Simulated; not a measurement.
Single-point calculation of K

- system: K (Cmcm, 16 atoms in the cell)
- method: DFT PBE+D3(BJ), scalar-relativistic, plane waves, PAW, no spin polarisation

The structure derives from a Materials Project entry. It belongs to a series of runs on one base structure; here: the relaxed cell repeated 8 times, on the trajectory's mesh. Figures and captions count atoms from 1; the log counts them from 0 in places.

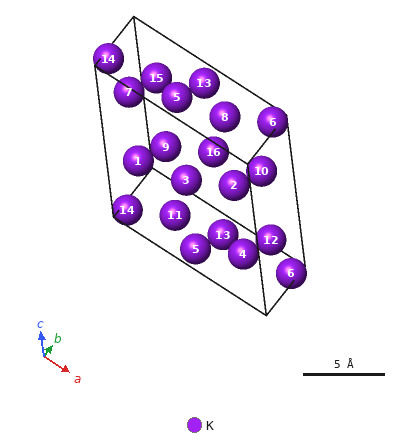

The input geometry (spheres-only view of the cell of the calculation, seen slightly off an axis; atoms are numbered from 1 in the order of the input).

**The input**
```yaml
crystal:
  lattice:
    - [0.0, 8.0952209, -7.81179801]
    - [0.0, -8.0952209, -7.81179801]
    - [-9.7518494, 0.0, 7.81179801]
  atoms:
    - { symbol: K, position: [0.21469349, 0.03530651, 0.5] }
    - { symbol: K, position: [0.71469349, 0.53530651, 0.5] }
    - { symbol: K, position: [0.33969349, 0.66030651, 0.25] }
    - { symbol: K, position: [0.83969349, 0.16030651, 0.25] }
    - { symbol: K, position: [0.46469349, 0.28530651, 1.0] }
    - { symbol: K, position: [0.96469349, 0.78530651, 0.0] }
    - { symbol: K, position: [0.08969349, 0.41030651, 0.75] }
    - { symbol: K, position: [0.58969349, 0.91030651, 0.75] }
    - { symbol: K, position: [0.28530651, 0.46469349, 0.5] }
    - { symbol: K, position: [0.78530651, 0.96469349, 0.5] }
    - { symbol: K, position: [0.41030651, 0.08969349, 0.25] }
    - { symbol: K, position: [0.91030651, 0.58969349, 0.25] }
    - { symbol: K, position: [0.53530651, 0.71469349, 0.0] }
    - { symbol: K, position: [0.03530651, 0.21469349, 1.0] }
    - { symbol: K, position: [0.16030651, 0.83969349, 0.75] }
    - { symbol: K, position: [0.66030651, 0.33969349, 0.75] }
  symmetry: { detect: false }
basis:
  ecutwfc: 420
kpoints:
  mp_grid: { grid: [2, 2, 2], shift: [0.5, 0.5, 0.5] }
hamiltonian:
  xc: pbe
  dispersion: d3bj
scf:
  occupations: { method: gaussian, width: 0.1 }
output:
  forces: true
  stress: true
  eigenvalues: true
```

Hardware: 4 threads of an Arm (aarch64) CPU, shared host.

Run as:
```bash
dft run input.yaml --threads 4 --pin off --max-ram 5120MiB --backend cpu --events-out ev --progress --plain --runs-dir out
```

**Log**
```
Engine: dft, aarch64-unknown-linux-gnu
Pseudopotentials: kind: paw
Pseudopotential: K, paw, valence charge 9, recommended cutoff 420 eV (normal), K.paw
Functional definition: PBE
  parameter kappa = 0.804
  parameter beta = 0.06672455060314922
  exchange = pbe_x(kappa = kappa, mu = beta*pi^2/3)
  correlation = pbe_c(beta = beta)
Crystal: 16 atoms, lattice volume = 1233.379 Å³
Basis set: ecut = 420 eV, 24097 PW (Γ), exchange–correlation on 160×160×180 points (8 copies of the dense FFT grid, shifted against one another)
Bands: 88, of which v1, the nominal top of the filled ones, is band 72 counted from 1 (71 counted from 0)
Symmetry: 1 space group operations
k-points: 4 of 8 (time reversal used)
Non-local potential: K, projectors of the file, l = 0: 3, l = 1: 2, l = 2: 2
PAW form: soft (Blöchl's): semilocal exchange-correlation on the pseudo side does not see the compensation charge
PAW one-centre angular grid: K, 110 points (default); XC on 64 Gauss nodes
Initial density: superposition of atomic densities (neutral atoms: chi_scale 0, normalization atom), corrected by the library's trained network
Initial wavefunctions: pseudopotential atomic-orbital guess
Functional: x = pbe(κ = 0.804, μ = 0.2195149727645171), c = pbe(β = 0.06672455060314922)
SCF iter   1: F=—  HF=-24606.187570 eV  |F-HF|=—  |Δ(HF+E_count)|=         —  Δρ=4.10e-4  dr2=3.56e-3  ethr=1.77e-3  ⟨swp⟩=10.5  Hψ=1805  notcnv=0
preconditioner: auto → Resta (q_TF=auto, 1.907 Å⁻¹)  ε∞=6.8  [insulator: Δε(μ)=0.164 eV  Ē_g=1.761 eV  σ=0.100 eV  W_gap=0.58  n_scr=144 (ndim 8)  ℏωp=4.2 eV  f_vac=0.000  D(μ)=15.75/eV (n_scr^D=68)  ε∞_Penn≈6.8]
SCF iter   2: F=—  HF=-24606.189782 eV  |F-HF|=—  |Δ(HF+E_count)|=   2.21e-3  Δρ=2.51e-4  dr2=1.66e-3  ethr=2.48e-6  ⟨swp⟩=3.0  Hψ=456  notcnv=0  defer=2
SCF iter   3: F=—  HF=-24606.191395 eV  |F-HF|=—  |Δ(HF+E_count)|=   1.61e-3  Δρ=6.78e-5  dr2=1.92e-4  ethr=1.15e-6  ⟨swp⟩=2.0  Hψ=357  notcnv=0  defer=2
automatic band count: iteration 3 solves 86 bands in place of 88: the levels show a gap, and the empty bands left out lie too high to hold charge; the band table lists the bands solved (type scf.n_extra_bands for more)
SCF iter   4: F=—  HF=-24606.191432 eV  |F-HF|=—  |Δ(HF+E_count)|=   3.69e-5  Δρ=2.64e-5  dr2=7.37e-6  ethr=1.34e-7  ⟨swp⟩=2.0  Hψ=357  notcnv=0  defer=2
SCF iter   5: F=—  HF=-24606.192002 eV  |F-HF|=—  |Δ(HF+E_count)|=   5.70e-4  Δρ=9.60e-6  dr2=1.01e-6  ethr=5.12e-9  ⟨swp⟩=2.2  Hψ=553  notcnv=0  defer=2
SCF iter   6: F=-24606.192002 eV  HF=-24606.192002 eV  |F-HF|=1.90e-8  |Δ(HF+E_count)|=   1.12e-7  Δρ=1.62e-6  dr2=5.74e-8  ethr=6.94e-11  ⟨swp⟩=11.0  Hψ=1600  notcnv=0
SCF 1 converged in 6 iterations: F = -24606.192002 eV  dr2 = 5.74e-8
  greatest PAW one-centre occupation: 0.988 electrons in one spin orbital (limit 2), on the K atom at site 6 (counted from 0), in its partial waves of l = 0
SCF converged after 6 iterations
Free energy (F): -24606.192002 eV
Harris-Foulkes:  -24606.192002 eV  (|F-HF|=1.90e-8)
Internal energy: -24606.113377 eV  (E = F + TS)
E sigma→0 (E₀):  -24606.152690 eV
Entropy (-TS):   -0.078625 eV (-4.914 meV/atom)
Fermi energy:    1.594056 eV
--- Per-component energies (eV) ---
  E_band       = -2315.423601
  E_kinetic    = 4033.932935
  E_local      = -12242.007530  (includes V_loc(G=0)·N_el)
  E_nonlocal   = 206.498584
  E_hartree    = 4377.892643
  E_xc         = -2139.320967
  E_vxc        = -2607.558386  (∫ρ·V_xc dr)
  E_paw        = -12509.376458  (= ΣΔE_a)
  E_vpaw       = -462.090587  (= ΣTr[D̂ρ^β])
  E_aug_tail   = -0.000053  (compensation charges beyond the density's cutoff)
  E_ewald      = -6332.006012
  E_disp       = -1.726519  (pairwise vdW)
  E_smearing   = -0.078625  (= −TS)
  E_closure    = -0.000000  (closes the sum)
  Σ components = -24606.192002   (vs F -24606.192002, Δ=0.00e0)
--- Forces (eV/Å), atoms counted from 1 ---
  atom   1  K     -0.00000002    -0.00122805    -0.00000036
  atom   2  K      0.00000040    -0.00122657     0.00000038
  atom   3  K      0.00000062    -0.00122759    -0.00000025
  atom   4  K     -0.00000066    -0.00122808    -0.00000023
  atom   5  K     -0.00000103    -0.00122959    -0.00000014
  atom   6  K      0.00000124    -0.00122837    -0.00000028
  atom   7  K      0.00000098    -0.00122935    -0.00000001
  atom   8  K     -0.00000156    -0.00122789    -0.00000005
  atom   9  K      0.00000081     0.00122760     0.00000045
  atom  10  K      0.00000116     0.00122767     0.00000005
  atom  11  K      0.00000075     0.00122866    -0.00000018
  atom  12  K     -0.00000050     0.00122871    -0.00000077
  atom  13  K     -0.00000024     0.00122755     0.00000044
  atom  14  K     -0.00000082     0.00122837     0.00000044
  atom  15  K      0.00000077     0.00122798    -0.00000047
  atom  16  K      0.00000055     0.00122758     0.00000021
  max |Σ_I F_I| component: 2.46e-6 eV/Å
--- Stress (GPa, compression-positive) ---
       -0.399088      -0.000000       0.000000
       -0.000000      -0.496578       0.000000
        0.000000       0.000000      -0.195844
  P = ⅓ Tr σ = -0.3638 GPa (-3.638 kbar)
--- Band table (eV) ---
  k-point 0: bands = ["-30.5787", "-30.5787", "-30.5782", "-30.5782", "-30.5771", "-30.5770", "-30.5769", "-30.5769", "-30.5766", "-30.5766", "-30.5765", "-30.5765", "-30.5764", "-30.5764", "-30.5760", "-30.5760", "-14.0878", "-14.0878", "-14.0819", "-14.0819", "-14.0819", "-14.0819", "-14.0771", "-14.0771", "-14.0766", "-14.0766", "-14.0763", "-14.0763", "-14.0699", "-14.0699", "-14.0620", "-14.0619", "-14.0599", "-14.0599", "-14.0589", "-14.0589", "-14.0565", "-14.0565", "-14.0557", "-14.0557", "-14.0528", "-14.0528", "-14.0525", "-14.0525", "-14.0522", "-14.0522", "-14.0499", "-14.0499", "-14.0458", "-14.0457", "-14.0457", "-14.0457", "-14.0444", "-14.0444", "-14.0427", "-14.0427", "-14.0412", "-14.0412", "-14.0408", "-14.0408", "-14.0403", "-14.0403", "-14.0385", "-14.0385", "0.0976", "0.0977", "0.2905", "0.2905", "1.3671", "1.3671", "1.5363", "1.5363", "1.8129", "1.8129", "1.8928", "1.8928", "2.3147", "2.3147", "2.3437", "2.3437", "2.8038", "2.8038", "2.9353", "2.9353", "2.9501", "2.9501"]
  k-point 1: bands = ["-30.5796", "-30.5777", "-30.5777", "-30.5776", "-30.5776", "-30.5775", "-30.5770", "-30.5769", "-30.5768", "-30.5765", "-30.5765", "-30.5765", "-30.5764", "-30.5764", "-30.5764", "-30.5758", "-14.0905", "-14.0828", "-14.0809", "-14.0788", "-14.0788", "-14.0788", "-14.0788", "-14.0768", "-14.0768", "-14.0747", "-14.0747", "-14.0720", "-14.0720", "-14.0720", "-14.0720", "-14.0626", "-14.0626", "-14.0606", "-14.0606", "-14.0606", "-14.0606", "-14.0606", "-14.0569", "-14.0559", "-14.0559", "-14.0524", "-14.0524", "-14.0518", "-14.0518", "-14.0518", "-14.0518", "-14.0469", "-14.0445", "-14.0445", "-14.0436", "-14.0436", "-14.0436", "-14.0436", "-14.0434", "-14.0427", "-14.0417", "-14.0410", "-14.0410", "-14.0410", "-14.0410", "-14.0394", "-14.0357", "-14.0356", "-0.3419", "0.7067", "0.7067", "0.7068", "0.7068", "0.9692", "1.3214", "1.3214", "1.9018", "1.9018", "1.9018", "1.9018", "1.9324", "2.0255", "2.4288", "2.4288", "2.8482", "3.0725", "3.1291", "3.1291", "3.1365", "3.2828"]
  k-point 2: bands = ["-30.5793", "-30.5781", "-30.5781", "-30.5778", "-30.5773", "-30.5771", "-30.5771", "-30.5768", "-30.5768", "-30.5766", "-30.5766", "-30.5765", "-30.5765", "-30.5764", "-30.5762", "-30.5758", "-14.0843", "-14.0839", "-14.0839", "-14.0820", "-14.0820", "-14.0806", "-14.0804", "-14.0792", "-14.0792", "-14.0740", "-14.0739", "-14.0731", "-14.0709", "-14.0699", "-14.0665", "-14.0638", "-14.0638", "-14.0608", "-14.0601", "-14.0595", "-14.0595", "-14.0579", "-14.0558", "-14.0558", "-14.0530", "-14.0517", "-14.0505", "-14.0501", "-14.0501", "-14.0495", "-14.0476", "-14.0466", "-14.0466", "-14.0461", "-14.0457", "-14.0457", "-14.0443", "-14.0443", "-14.0443", "-14.0443", "-14.0435", "-14.0430", "-14.0411", "-14.0411", "-14.0406", "-14.0406", "-14.0363", "-14.0351", "-0.2424", "0.4303", "0.4303", "0.6125", "0.9781", "1.2344", "1.2344", "1.5772", "1.5772", "1.7420", "2.1297", "2.1716", "2.2464", "2.2828", "2.2828", "2.6513", "2.6513", "2.7290", "2.8909", "2.9250", "2.9703", "3.1926"]
  k-point 3: bands = ["-30.5793", "-30.5781", "-30.5781", "-30.5778", "-30.5773", "-30.5771", "-30.5771", "-30.5768", "-30.5768", "-30.5766", "-30.5766", "-30.5765", "-30.5765", "-30.5764", "-30.5762", "-30.5758", "-14.0843", "-14.0839", "-14.0839", "-14.0820", "-14.0820", "-14.0806", "-14.0804", "-14.0792", "-14.0792", "-14.0740", "-14.0739", "-14.0731", "-14.0709", "-14.0699", "-14.0665", "-14.0638", "-14.0638", "-14.0608", "-14.0601", "-14.0595", "-14.0595", "-14.0579", "-14.0558", "-14.0558", "-14.0530", "-14.0517", "-14.0505", "-14.0501", "-14.0501", "-14.0495", "-14.0476", "-14.0466", "-14.0466", "-14.0461", "-14.0457", "-14.0457", "-14.0443", "-14.0443", "-14.0443", "-14.0443", "-14.0435", "-14.0430", "-14.0411", "-14.0411", "-14.0406", "-14.0406", "-14.0363", "-14.0351", "-0.2424", "0.4303", "0.4303", "0.6125", "0.9781", "1.2344", "1.2344", "1.5772", "1.5772", "1.7420", "2.1297", "2.1716", "2.2464", "2.2828", "2.2828", "2.6513", "2.6513", "2.7290", "2.8909", "2.9250", "2.9703", "3.1926"]
```

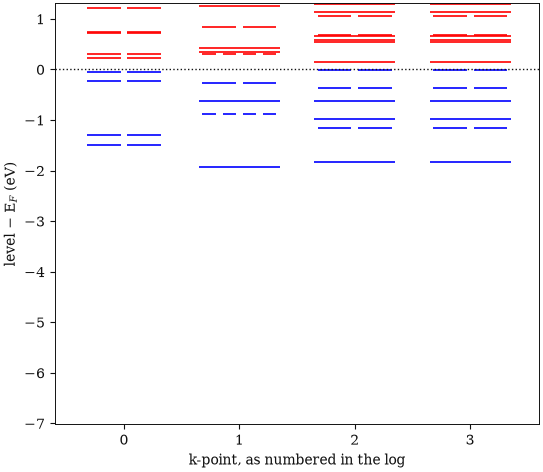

Kohn–Sham levels near the Fermi level (dotted) at the few k-points that the log prints; levels within 0.02 eV of each other stand side by side. The system is metallic on the full mesh.

**Summary**

```json
{"quantity": "outcome", "value": "converged"}
{"quantity": "space group (tolerance 0.01 Å)", "value": "Cmcm (63)"}
{"quantity": "electrons treated", "value": "144"}
{"quantity": "free energy", "value": "−24606.1920 eV"}
{"quantity": "Fermi energy", "value": "1.594 eV"}
{"quantity": "gap on the k-point mesh", "value": "none (metallic)"}
{"quantity": "pressure", "value": "−0.36 GPa"}
{"quantity": "largest force (length of the vector)", "value": "0.001 eV/Å"}
{"quantity": "wall time", "value": "8.4 s (CPU time 32 s)"}
{"quantity": "peak memory", "value": "2.2 GiB"}
```
